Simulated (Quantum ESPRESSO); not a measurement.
# Infrared lines of LiH

LiH (space group Fm3̄m, No. 225), a = 4.007 Å. Zone-centre modes computed with PBE in Quantum ESPRESSO (a plane-wave cutoff of 1007 eV and 12 × 12 × 12 k-points), at the computed lattice constants. Each line is drawn with a width of 8 cm⁻¹, chosen for the plot; the lines are those of transverse modes, and the longitudinal ones of polar modes lie higher.

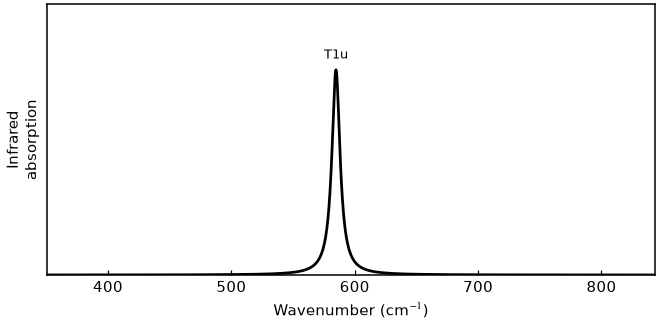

With two atoms in the primitive cell there are 3 optical modes. The two transverse ones lie at 584.8 cm⁻¹; the longitudinal one is lifted by its electric field.

Wall times in the study that this comes from, which may hold more runs than are used here (PBE, LiH, 2 atoms, k-mesh 12×12×12, cutoff 74 Ry), on shared hosts:

| program | run | hardware | wall time |
| --- | --- | --- | --- |
| Quantum ESPRESSO's pw.x | SCF | 4 MPI ranks of Arm Neoverse V2 | 1.6 s |
| Quantum ESPRESSO's ph.x | phonons by linear response | 4 MPI ranks of Arm Neoverse V2 | 12 s |
| Quantum ESPRESSO's dynmat.x | zone-centre modes, IR and Raman | 1 thread of Arm Neoverse V2 | 0.45 s |

Each time is that of one step. Some steps read the files of earlier runs, which need not all be listed here.

[This study's Quantum ESPRESSO runs used version 7.5.]
